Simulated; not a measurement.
# Relaxation around an O interstitial in Al₂O₃

An O interstitial in Al₂O₃, a crystal with space group R3̄c: charge state −2, in a supercell of 81 atoms whose total spin moment was set to 2 μB. The atoms were relaxed with LDA.

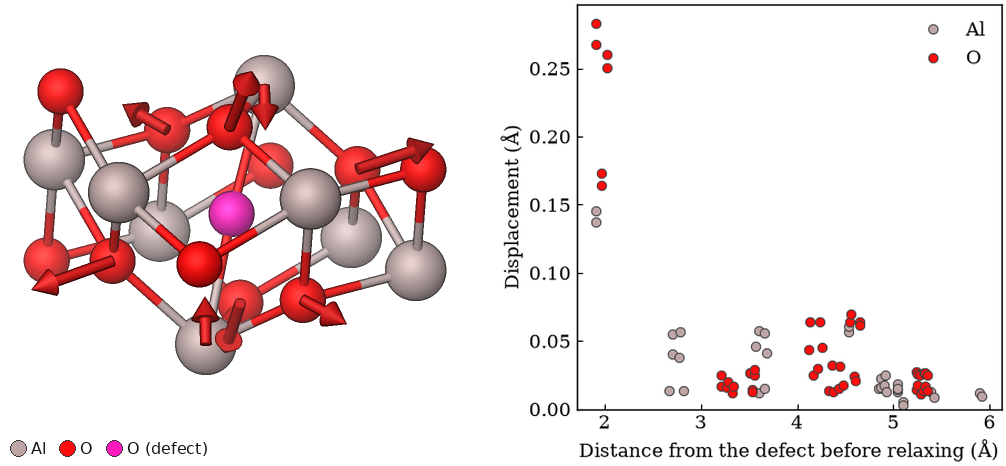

Left: the surroundings of the defect before relaxing, with arrows 5 times as long as the displacements. Right: how far each other atom moves.

The nearest neighbours of the O atom are two Al and six O. Some of them move toward it and others away: Al from 1.91 Å to 1.77–1.78 Å; O from 1.91–2.02 Å to 2.12–2.24 Å. The largest displacement of another atom is 0.28 Å; beyond 4.7 Å, half the shortest distance between a defect and its periodic image, no atom moves by more than 0.03 Å.

Run time: 1.8 min on 4 threads of Arm Neoverse V2, shared host (relaxation of atoms, LDA, spin-polarised, Al32O49, 81 atoms, charge -2, k-mesh 1×1×1, cutoff 420 eV).
